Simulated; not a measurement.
NaFeO2, space group R-3m: site moment.

Level of theory: PBE with U = 4.5 eV on Fe d; plane-wave spin-polarised DFT, collinear, PAW, self-consistent single point; PAW set soft_1. Run with cutoff 420 eV, 10×10×5 k-mesh, Fermi-Dirac occupations, smearing width 0.05 eV, search for lower states off, initial order antiferro q=(0,0,1/2) +-, supercell matrix ([1, 0, 0], [0, 1, 0], [0, 0, 2]), start orbitals matrices of the lowest run so far, PAW set soft 1, starting moments 0 0 4 -4 0 0 0 0 μB. The program's warnings: symmetry narrowed by occupation matrices. Functional: PBE with U = 4.5 eV on Fe d. The state is antiferromagnetic and need not be the lowest. The cell is a computed entry of a database, at its computed volume; whether it is the phase that this substance takes at low temperature was not checked, so the results belong to this structure alone. The program's own search for lower states was off in the run that this rests on.

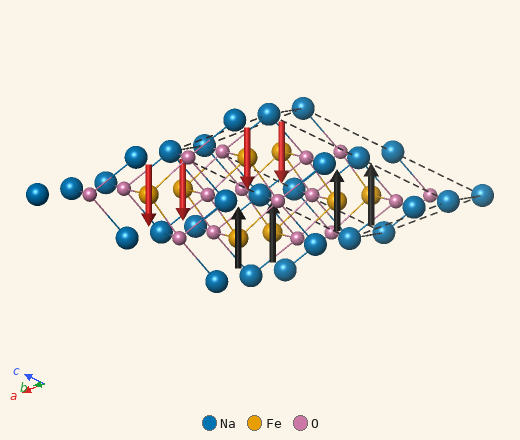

Site moment as arrows, the longest 3.94 μB. Up and down stand for the sign. Arrows give size and sign along the axis of quantisation, drawn up and down the page. The two directions have two colours. Bonds to atoms that aren't drawn are left out. 2×2×1 cells are drawn. Some periodic images of atoms are drawn too.

Question: What are the main numbers here, and why do they look so?

Opposed moments of equal size cancel, so the cell has no net moment. Symmetry leaves 3 kinds of site among the 8 atoms, and equivalent atoms carry values of equal size. Of the site moment by atom, the largest in size is 3.94 μB, on Fe3.

Site moment by atom:

```tsv
atom	site moment (μB)
Na1	0.00
Na2	0.00
Fe3	3.94
Fe4	-3.94
O5	0.10
O6	-0.10
O7	0.10
O8	-0.10
```

Run time: 15 s on 4 threads of Intel Xeon Platinum 8559C (Emerald Rapids), shared host (SCF, PBE+U, spin-polarised, NaFeO2, 8 atoms, k-mesh 10×10×5, cutoff 420 eV).

[Logs and program files are shortened in this print: banners, set-up blocks, solver, clock and traceback lines can be left out without a mark of their own.]

[Logs are printed without paths, hosts, clocks, repeated set-up lines and the standing remarks that a program may print on its own settings, such as how far it seeks lower states.]

[Hosts, paths, dates, database ids (printed as entryN), source tags and the programs' standing remarks are cut or masked in the printed files.]

[Where a cell is said to come from a database of computed structures, the database is the Materials Project.]
